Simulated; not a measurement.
# Preparing Li9S3N (Pm-3m) as a host crystal

Aim: the runs on the perfect crystal Li9S3N (Pm-3m) that a defect calculation needs first.

Method: plane-wave PAW DFT, PBEsol; relaxation of the defect-free supercell from random displacements, a test of the host's stability.

## (1) The starting structure

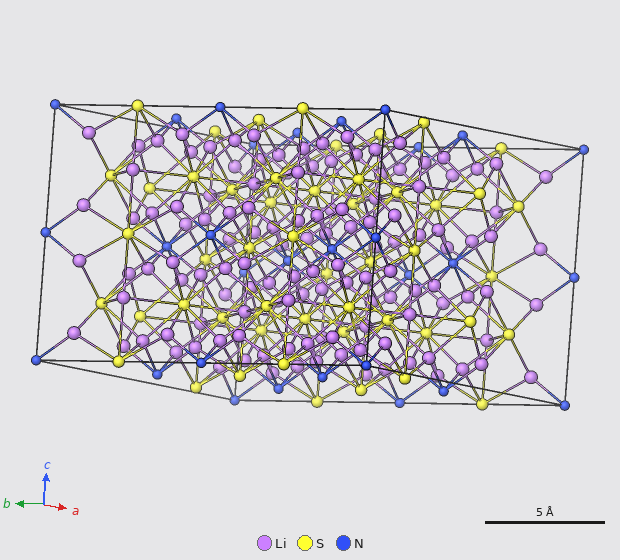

The cell as given, from a free direction (lithium purple, sulfur yellow, nitrogen blue). Some periodic images of atoms are drawn too.

The cell holds 156 atoms: 108 Li, 36 S and 12 N. Cell: a = 12.197 Å, b = 15.428 Å, c = 10.909 Å, α = 90.0°, β = 90.0°, γ = 108.4°.

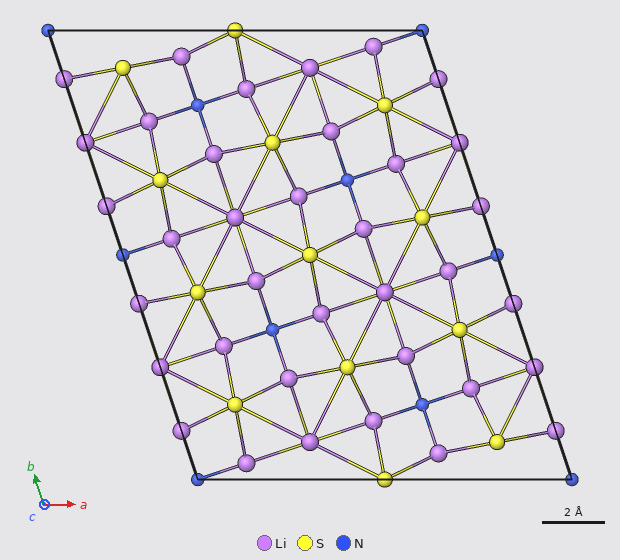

A slice 6 Å thick through the middle of the cell.

## (2) Defect free supercell relaxed from displaced atoms

The input displaces the atoms at random before the relaxation, so that it can leave a symmetric saddle if there is one.

Contents of pristine.rattled/input.yaml:

```yaml
crystal:
  lattice:
    - [10.9094560341, 5.4547280171, 0.0]
    - [-10.9094560341, 10.9094560341, 0.0]
    - [0.0, 0.0, 10.9094560341]
  atoms:
    - { symbol: Li, position: [0.0, 0.108481367, 0.391518633] }
    - { symbol: Li, position: [0.3333333333, 0.4418147003, 0.391518633] }
    - { symbol: Li, position: [0.6666666667, 0.2751480336, 0.391518633] }
    - { symbol: Li, position: [0.1446418226, 0.0361604556, 0.108481367] }
    - { symbol: Li, position: [0.4779751559, 0.369493789, 0.108481367] }
    - { symbol: Li, position: [0.8113084893, 0.2028271223, 0.108481367] }
    - { symbol: Li, position: [0.1886915107, 0.2971728777, 0.391518633] }
    - { symbol: Li, position: [0.5220248441, 0.130506211, 0.391518633] }
    - { symbol: Li, position: [0.8553581774, 0.4638395444, 0.391518633] }
    - { symbol: Li, position: [0.0, 0.391518633, 0.108481367] }
    - { symbol: Li, position: [0.3333333333, 0.2248519664, 0.108481367] }
    - { symbol: Li, position: [0.6666666667, 0.0581852997, 0.108481367] }
    - { symbol: Li, position: [0.0, 0.108481367, 0.108481367] }
    - { symbol: Li, position: [0.3333333333, 0.4418147003, 0.108481367] }
    - { symbol: Li, position: [0.6666666667, 0.2751480336, 0.108481367] }
    - { symbol: Li, position: [0.1886915107, 0.2971728777, 0.108481367] }
    - { symbol: Li, position: [0.5220248441, 0.130506211, 0.108481367] }
    - { symbol: Li, position: [0.8553581774, 0.4638395444, 0.108481367] }
    - { symbol: Li, position: [0.0, 0.25, 0.25] }
    - { symbol: Li, position: [0.3333333333, 0.0833333334, 0.25] }
    - { symbol: Li, position: [0.6666666667, 0.4166666666, 0.25] }
    - { symbol: Li, position: [0.0, 0.391518633, 0.391518633] }
    - { symbol: Li, position: [0.3333333333, 0.2248519664, 0.391518633] }
    - { symbol: Li, position: [0.6666666667, 0.0581852997, 0.391518633] }
    - { symbol: Li, position: [0.1446418226, 0.0361604556, 0.391518633] }
    - { symbol: Li, position: [0.4779751559, 0.369493789, 0.391518633] }
    - { symbol: Li, position: [0.8113084893, 0.2028271223, 0.391518633] }
    - { symbol: S, position: [0.0, 0.25, 0.0] }
    - { symbol: S, position: [0.3333333333, 0.0833333334, 0.0] }
    - { symbol: S, position: [0.6666666667, 0.4166666666, 0.0] }
    - { symbol: S, position: [0.1666666667, 0.1666666666, 0.25] }
    - { symbol: S, position: [0.5, 0.0, 0.25] }
    - { symbol: S, position: [0.8333333333, 0.3333333334, 0.25] }
    - { symbol: S, position: [0.1666666667, 0.4166666666, 0.25] }
    - { symbol: S, position: [0.5, 0.25, 0.25] }
    - { symbol: S, position: [0.8333333333, 0.0833333334, 0.25] }
    - { symbol: "N", position: [0.0, 0.0, 0.0] }
    - { symbol: "N", position: [0.3333333333, 0.3333333334, 0.0] }
    - { symbol: "N", position: [0.6666666667, 0.1666666666, 0.0] }
    - { symbol: Li, position: [0.0, 0.108481367, 0.891518633] }
    - { symbol: Li, position: [0.3333333333, 0.4418147003, 0.891518633] }
    - { symbol: Li, position: [0.6666666667, 0.2751480336, 0.891518633] }
    - { symbol: Li, position: [0.1446418226, 0.0361604556, 0.608481367] }
    - { symbol: Li, position: [0.4779751559, 0.369493789, 0.608481367] }
    - { symbol: Li, position: [0.8113084893, 0.2028271223, 0.608481367] }
    - { symbol: Li, position: [0.1886915107, 0.2971728777, 0.891518633] }
    - { symbol: Li, position: [0.5220248441, 0.130506211, 0.891518633] }
    - { symbol: Li, position: [0.8553581774, 0.4638395444, 0.891518633] }
    - { symbol: Li, position: [0.0, 0.391518633, 0.608481367] }
    - { symbol: Li, position: [0.3333333333, 0.2248519664, 0.608481367] }
    - { symbol: Li, position: [0.6666666667, 0.0581852997, 0.608481367] }
    - { symbol: Li, position: [0.0, 0.108481367, 0.608481367] }
    - { symbol: Li, position: [0.3333333333, 0.4418147003, 0.608481367] }
    - { symbol: Li, position: [0.6666666667, 0.2751480336, 0.608481367] }
    - { symbol: Li, position: [0.1886915107, 0.2971728777, 0.608481367] }
    - { symbol: Li, position: [0.5220248441, 0.130506211, 0.608481367] }
    - { symbol: Li, position: [0.8553581774, 0.4638395444, 0.608481367] }
    - { symbol: Li, position: [0.0, 0.25, 0.75] }
    - { symbol: Li, position: [0.3333333333, 0.0833333334, 0.75] }
    - { symbol: Li, position: [0.6666666667, 0.4166666666, 0.75] }
    - { symbol: Li, position: [0.0, 0.391518633, 0.891518633] }
    - { symbol: Li, position: [0.3333333333, 0.2248519664, 0.891518633] }
    - { symbol: Li, position: [0.6666666667, 0.0581852997, 0.891518633] }
    - { symbol: Li, position: [0.1446418226, 0.0361604556, 0.891518633] }
    - { symbol: Li, position: [0.4779751559, 0.369493789, 0.891518633] }
    - { symbol: Li, position: [0.8113084893, 0.2028271223, 0.891518633] }
    - { symbol: S, position: [0.0, 0.25, 0.5] }
    - { symbol: S, position: [0.3333333333, 0.0833333334, 0.5] }
    - { symbol: S, position: [0.6666666667, 0.4166666666, 0.5] }
    - { symbol: S, position: [0.1666666667, 0.1666666666, 0.75] }
    - { symbol: S, position: [0.5, 0.0, 0.75] }
    - { symbol: S, position: [0.8333333333, 0.3333333334, 0.75] }
    - { symbol: S, position: [0.1666666667, 0.4166666666, 0.75] }
    - { symbol: S, position: [0.5, 0.25, 0.75] }
    - { symbol: S, position: [0.8333333333, 0.0833333334, 0.75] }
    - { symbol: "N", position: [0.0, 0.0, 0.5] }
    - { symbol: "N", position: [0.3333333333, 0.3333333334, 0.5] }
    - { symbol: "N", position: [0.6666666667, 0.1666666666, 0.5] }
    - { symbol: Li, position: [0.0, 0.608481367, 0.391518633] }
    - { symbol: Li, position: [0.3333333333, 0.9418147003, 0.391518633] }
    - { symbol: Li, position: [0.6666666667, 0.7751480336, 0.391518633] }
    - { symbol: Li, position: [0.1446418226, 0.5361604556, 0.108481367] }
    - { symbol: Li, position: [0.4779751559, 0.869493789, 0.108481367] }
    - { symbol: Li, position: [0.8113084893, 0.7028271223, 0.108481367] }
    - { symbol: Li, position: [0.1886915107, 0.7971728777, 0.391518633] }
    - { symbol: Li, position: [0.5220248441, 0.630506211, 0.391518633] }
    - { symbol: Li, position: [0.8553581774, 0.9638395444, 0.391518633] }
    - { symbol: Li, position: [0.0, 0.891518633, 0.108481367] }
    - { symbol: Li, position: [0.3333333333, 0.7248519664, 0.108481367] }
    - { symbol: Li, position: [0.6666666667, 0.5581852997, 0.108481367] }
    - { symbol: Li, position: [0.0, 0.608481367, 0.108481367] }
    - { symbol: Li, position: [0.3333333333, 0.9418147003, 0.108481367] }
    - { symbol: Li, position: [0.6666666667, 0.7751480336, 0.108481367] }
    - { symbol: Li, position: [0.1886915107, 0.7971728777, 0.108481367] }
    - { symbol: Li, position: [0.5220248441, 0.630506211, 0.108481367] }
    - { symbol: Li, position: [0.8553581774, 0.9638395444, 0.108481367] }
    - { symbol: Li, position: [0.0, 0.75, 0.25] }
    - { symbol: Li, position: [0.3333333333, 0.5833333334, 0.25] }
    - { symbol: Li, position: [0.6666666667, 0.9166666666, 0.25] }
    - { symbol: Li, position: [0.0, 0.891518633, 0.391518633] }
    - { symbol: Li, position: [0.3333333333, 0.7248519664, 0.391518633] }
    - { symbol: Li, position: [0.6666666667, 0.5581852997, 0.391518633] }
    - { symbol: Li, position: [0.1446418226, 0.5361604556, 0.391518633] }
    - { symbol: Li, position: [0.4779751559, 0.869493789, 0.391518633] }
    - { symbol: Li, position: [0.8113084893, 0.7028271223, 0.391518633] }
    - { symbol: S, position: [0.0, 0.75, 0.0] }
    - { symbol: S, position: [0.3333333333, 0.5833333334, 0.0] }
    - { symbol: S, position: [0.6666666667, 0.9166666666, 0.0] }
    - { symbol: S, position: [0.1666666667, 0.6666666666, 0.25] }
    - { symbol: S, position: [0.5, 0.5, 0.25] }
    - { symbol: S, position: [0.8333333333, 0.8333333333, 0.25] }
    - { symbol: S, position: [0.1666666667, 0.9166666666, 0.25] }
    - { symbol: S, position: [0.5, 0.75, 0.25] }
    - { symbol: S, position: [0.8333333333, 0.5833333334, 0.25] }
    - { symbol: "N", position: [0.0, 0.5, 0.0] }
    - { symbol: "N", position: [0.3333333333, 0.8333333333, 0.0] }
    - { symbol: "N", position: [0.6666666667, 0.6666666666, 0.0] }
    - { symbol: Li, position: [0.0, 0.608481367, 0.891518633] }
    - { symbol: Li, position: [0.3333333333, 0.9418147003, 0.891518633] }
    - { symbol: Li, position: [0.6666666667, 0.7751480336, 0.891518633] }
    - { symbol: Li, position: [0.1446418226, 0.5361604556, 0.608481367] }
    - { symbol: Li, position: [0.4779751559, 0.869493789, 0.608481367] }
    - { symbol: Li, position: [0.8113084893, 0.7028271223, 0.608481367] }
    - { symbol: Li, position: [0.1886915107, 0.7971728777, 0.891518633] }
    - { symbol: Li, position: [0.5220248441, 0.630506211, 0.891518633] }
    - { symbol: Li, position: [0.8553581774, 0.9638395444, 0.891518633] }
    - { symbol: Li, position: [0.0, 0.891518633, 0.608481367] }
    - { symbol: Li, position: [0.3333333333, 0.7248519664, 0.608481367] }
    - { symbol: Li, position: [0.6666666667, 0.5581852997, 0.608481367] }
    - { symbol: Li, position: [0.0, 0.608481367, 0.608481367] }
    - { symbol: Li, position: [0.3333333333, 0.9418147003, 0.608481367] }
    - { symbol: Li, position: [0.6666666667, 0.7751480336, 0.608481367] }
    - { symbol: Li, position: [0.1886915107, 0.7971728777, 0.608481367] }
    - { symbol: Li, position: [0.5220248441, 0.630506211, 0.608481367] }
    - { symbol: Li, position: [0.8553581774, 0.9638395444, 0.608481367] }
    - { symbol: Li, position: [0.0, 0.75, 0.75] }
    - { symbol: Li, position: [0.3333333333, 0.5833333334, 0.75] }
    - { symbol: Li, position: [0.6666666667, 0.9166666666, 0.75] }
    - { symbol: Li, position: [0.0, 0.891518633, 0.891518633] }
    - { symbol: Li, position: [0.3333333333, 0.7248519664, 0.891518633] }
    - { symbol: Li, position: [0.6666666667, 0.5581852997, 0.891518633] }
    - { symbol: Li, position: [0.1446418226, 0.5361604556, 0.891518633] }
    - { symbol: Li, position: [0.4779751559, 0.869493789, 0.891518633] }
    - { symbol: Li, position: [0.8113084893, 0.7028271223, 0.891518633] }
    - { symbol: S, position: [0.0, 0.75, 0.5] }
    - { symbol: S, position: [0.3333333333, 0.5833333334, 0.5] }
    - { symbol: S, position: [0.6666666667, 0.9166666666, 0.5] }
    - { symbol: S, position: [0.1666666667, 0.6666666666, 0.75] }
    - { symbol: S, position: [0.5, 0.5, 0.75] }
    - { symbol: S, position: [0.8333333333, 0.8333333333, 0.75] }
    - { symbol: S, position: [0.1666666667, 0.9166666666, 0.75] }
    - { symbol: S, position: [0.5, 0.75, 0.75] }
    - { symbol: S, position: [0.8333333333, 0.5833333334, 0.75] }
    - { symbol: "N", position: [0.0, 0.5, 0.5] }
    - { symbol: "N", position: [0.3333333333, 0.8333333333, 0.5] }
    - { symbol: "N", position: [0.6666666667, 0.6666666666, 0.5] }
basis:
  ecutwfc: 420
  xc_grid: 2
hamiltonian:
  xc: pbesol
kpoints:
  mp_grid: { grid: [1, 1, 1] }
scf:
  occupations: { method: fermi_dirac, width: 0.01 }
  max_iter: 80
output:
  forces: true
relax:
  f_tol: 0.01
  max_steps: 120
  random_displacement: { amplitude: 0.08, seed: 57 }
checkpoint:
  write: "../pristine.rattled.run"
  compress: false
  write_wavefunctions: false
  write_every: 100000
```

Run with:

```bash
$ dft run input.yaml --threads 4 --pin off --max-ram 7536MiB --backend cpu --events-out ev --progress --plain --runs-dir out
```

Numbers of over 12 decimals in the logs are rounded to 6 here.

The program printed:

```text
[... repeated set-up lines and file paths are left out, and long positions are rounded to six places ...]
Engine: dft, aarch64-unknown-linux-gnu
Pseudopotentials: kind: paw
Pseudopotential: Li, paw, valence charge 3, recommended cutoff 420 eV (normal), Li.paw
Pseudopotential: S, paw, valence charge 6, recommended cutoff 420 eV (normal), S.paw
Pseudopotential: N, paw, valence charge 5, recommended cutoff 420 eV (normal), N.paw
Functional definition: PBEsol
  exchange = pbesol_x
  correlation = pbesol_c
Crystal: 156 atoms, lattice volume = 1947.604 Å³
Basis set: ecut = 420 eV, 38115 PW (Γ), exchange–correlation on 180×216×150 points (8 copies of the dense FFT grid, shifted against one another)
Bands: 456, of which v1, the nominal top of the filled ones, is band 300 counted from 1 (299 counted from 0)
Symmetry: 1 space group operations
k-points: 1
Non-local potential: Li, projectors of the file, l = 0: 3, l = 1: 2, l = 2: 1
Non-local potential: S, projectors of the file, l = 0: 2, l = 1: 2, l = 2: 2
Non-local potential: N, projectors of the file, l = 0: 2, l = 1: 2, l = 2: 1
PAW form: soft (Blöchl's): semilocal exchange-correlation on the pseudo side does not see the compensation charge
PAW frozen core: S, regenerated for the run's functional, and the local potential with it (the file was generated under x = pbe(κ = 0.804, μ = 0.219515), c = pbe(β = 0.066725))
PAW frozen core: N, regenerated for the run's functional, and the local potential with it (the file was generated under x = pbe(κ = 0.804, μ = 0.219515), c = pbe(β = 0.066725))
PAW one-centre angular grid: Li, 110 points (default); XC on 64 Gauss nodes
PAW one-centre angular grid: S, 110 points (default); XC on 64 Gauss nodes
PAW one-centre angular grid: N, 110 points (default); XC on 64 Gauss nodes
Initial density: superposition of atomic densities (neutral atoms: chi_scale 0, normalization atom), corrected by the library's trained network
Initial wavefunctions: pseudopotential atomic-orbital guess
Functional: x = pbesol(κ = 0.804, μ = 0.123457), c = pbesol(β = 0.046)
SCF iter   1: F=—  HF=-58485.922577 eV  |F-HF|=—  |Δ(HF+E_count)|=         —  Δρ=5.58e-3  dr2=8.13e-1  ethr=1.77e-3  ⟨swp⟩=6.0  Hψ=1961  notcnv=0  defer=126
preconditioner: auto → Resta (q_TF=auto, 2.242 Å⁻¹)  ε∞=3.5  [insulator: Δε(μ)=2.139 eV  Ē_g=10.329 eV  σ=0.010 eV  W_gap=1.00  n_scr=364 (ndim 8)  ℏωp=16.5 eV  f_vac=0.000  D(μ)=0.00/eV (n_scr^D=0)  ε∞_Penn≈3.5]
SCF iter   2: F=—  HF=-58485.653041 eV  |F-HF|=—  |Δ(HF+E_count)|=   2.70e-1  Δρ=2.20e-3  dr2=1.44e-1  ethr=1.35e-4  ⟨swp⟩=2.0  Hψ=567  notcnv=0  defer=150
SCF iter   3: F=—  HF=-58485.610173 eV  |F-HF|=—  |Δ(HF+E_count)|=   4.29e-2  Δρ=4.10e-4  dr2=4.93e-3  ethr=2.40e-5  ⟨swp⟩=2.0  Hψ=503  notcnv=0  defer=150
[...]
atom   1  Li    -0.00000463     0.00056013    -0.00047708
  atom   2  Li    -0.00025525    -0.00041418     0.00022878
  atom   3  Li     0.00025900    -0.00015299     0.00002090
  atom   4  Li    -0.00033501    -0.00067479     0.00041183
  atom   5  Li    -0.00039001    -0.00044019    -0.00106556
  atom   6  Li     0.00018573    -0.00016900    -0.00087111
  atom   7  Li     0.00037041    -0.00036653    -0.00031448
  atom   8  Li    -0.00017757     0.00057261    -0.00000821
[...]
atom 153  S     -0.00015462     0.00024636    -0.00011715
  atom 154  N     -0.00022634     0.00022256     0.00009463
  atom 155  N     -0.00021593    -0.00012415    -0.00002551
  atom 156  N      0.00001835     0.00082266     0.00013255
  max |Σ_I F_I| component: 1.21e-5 eV/Å
--- Relaxed structure (5 steps of the walk, 5 accepted, 0 SCFs on fresh bases) ---
  F+E_penalty+E_count = -58487.81991568 eV   max|allowed force component| = 1.572e-3 eV/Å
  atoms:
    - { symbol: Li, position: [-0.000388, 0.108337, 0.391871] }
    - { symbol: Li, position: [0.333064, 0.441670, 0.391805] }
    - { symbol: Li, position: [0.666276, 0.274984, 0.391806] }
    - { symbol: Li, position: [0.144321, 0.036019, 0.108678] }
    - { symbol: Li, position: [0.477631, 0.369278, 0.108852] }
    - { symbol: Li, position: [0.810907, 0.202657, 0.108868] }
    - { symbol: Li, position: [0.188323, 0.297051, 0.391834] }
    - { symbol: Li, position: [0.521651, 0.130284, 0.391758] }
[...]
- { symbol: S, position: [-0.000376, 0.249825, 0.000348] }
    - { symbol: S, position: [0.332960, 0.083158, 0.000229] }
    - { symbol: S, position: [0.666304, 0.416490, 0.000237] }
    - { symbol: S, position: [0.166280, 0.166505, 0.250284] }
    - { symbol: S, position: [0.499659, -0.000208, 0.250209] }
    - { symbol: S, position: [0.832970, 0.333169, 0.250306] }
    - { symbol: S, position: [0.166329, 0.416524, 0.250294] }
    - { symbol: S, position: [0.499591, 0.249773, 0.250272] }
[...]
- { symbol: N, position: [-0.000380, -0.000160, 0.000226] }
    - { symbol: N, position: [0.332958, 0.333150, 0.000304] }
    - { symbol: N, position: [0.666296, 0.166478, 0.000277] }
[...]
- { symbol: N, position: [-0.000380, -0.000167, 0.500239] }
    - { symbol: N, position: [0.332971, 0.333144, 0.500291] }
    - { symbol: N, position: [0.666288, 0.166481, 0.500260] }
[...]
- { symbol: N, position: [-0.000378, 0.499828, 0.000275] }
    - { symbol: N, position: [0.332963, 0.833148, 0.000205] }
    - { symbol: N, position: [0.666301, 0.666490, 0.000220] }
[...]
- { symbol: Li, position: [0.666288, 0.558010, 0.891753] }
    - { symbol: Li, position: [0.144226, 0.535950, 0.891717] }
    - { symbol: Li, position: [0.477583, 0.869304, 0.891645] }
    - { symbol: Li, position: [0.810988, 0.702657, 0.891731] }
[...]
- { symbol: S, position: [0.832964, 0.833149, 0.750193] }
    - { symbol: S, position: [0.166272, 0.916476, 0.750221] }
    - { symbol: S, position: [0.499618, 0.749800, 0.750204] }
    - { symbol: S, position: [0.832970, 0.583159, 0.750263] }
    - { symbol: N, position: [-0.000372, 0.499823, 0.500285] }
    - { symbol: N, position: [0.332962, 0.833143, 0.500210] }
    - { symbol: N, position: [0.666288, 0.666462, 0.500230] }
[key lines of the parts left out:]
SCF converged after 6 iterations
Free energy (F): -58487.819916 eV
Fermi energy:    4.873533 eV
```

Run time: 4.9 min. Hardware: 4 threads of Arm Neoverse N1, shared host; peak memory 2.7 GiB; 11 min of CPU time.

The steps of the relaxation:

```tsv
step	energy less that of the first step (eV)	largest force component (eV/Å)
1	0.0000	0.9077
2	-1.7378	0.4501
3	-2.2091	0.0139
4	-2.2091	0.0139
5	-2.2118	0.0016
```

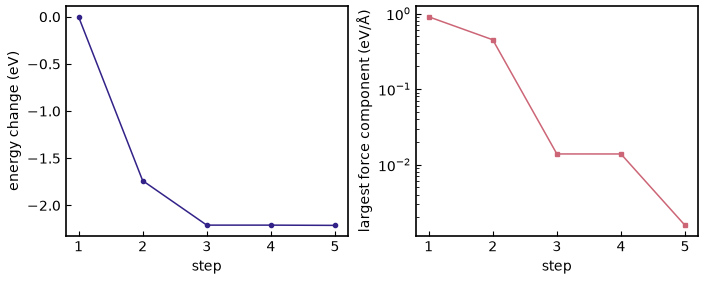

Energy and largest force along the relaxation.

The relaxation ends 14 meV an atom lower than the displaced start, with a largest force component of 0.0016 eV/Å.

## (3) Summary of results

```yaml
symmetric_supercell_less_the_displaced_and_relaxed_one: 0.000 eV
```

In words: The energy fell by 2.212 eV from the randomly displaced start; the atoms end within 0.005 Å of the sites as typed, once the mean shift is taken out. The displaced cell ends within 0.01 eV of the symmetric one, so no lower structure shows in this supercell. All at zero temperature.

[Logs are printed without paths, hosts, clocks, repeated set-up lines and the standing remarks that a program may print on its own settings, such as how far it seeks lower states.]

[Hosts, paths, dates, database ids (printed as entryN), source tags and the programs' standing remarks are cut or masked in the printed files.]

[Runs of the host that timed out are not shown.]

[For some hosts the program warned that the k-mesh of the response run may be too coarse for force constants and the static dielectric constant; such warnings are not always shown.]
